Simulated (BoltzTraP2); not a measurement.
# CaS: S against the chemical potential

Oldhamite (CaS), cubic, space group Fm3̄m (No. 225); a = 5.686 Å. Bands from the unnamed code with PBE, interpolated and summed by BoltzTraP2 with a constant relaxation time.

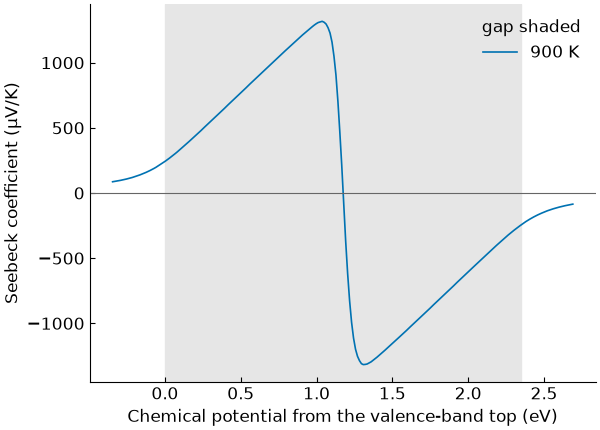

At 900 K S reaches 1317 µV/K on the hole side of the gap and −1317 µV/K on the electron side. It passes through zero at 1.18 eV, where the parts of holes and electrons cancel, close to the middle of the gap. The rule of Goldsmid and Sharp, E_g ≈ 2e|S|T at the largest |S|, gives 2.37 eV; the gap of these bands is 2.35 eV. PBE tends to make gaps too small, and the peaks with them.

Unless a measurement is named, the values are calculated.

Measured cost of this study's runs, whether or not they are used above (PBE, CaS, 2 atoms), all on 2 threads of Intel Xeon Platinum 8259CL at 2.50GHz (Skylake/Cascade Lake), shared host:

| program | run | k-mesh | cutoff | dense mesh | wall time |
| --- | --- | --- | --- | --- | --- |
| unnamed code | SCF | 8×8×8 | 420 eV | – | 0.81 s |
| unnamed code | SCF, dense-mesh levels and bands, from a saved state | 8×8×8 | 420 eV | 20×20×20 | 3.1 s |
| BoltzTraP2 | BoltzTraP2 interpolation and integration | – | – | 20×20×20 | 9.5 s |
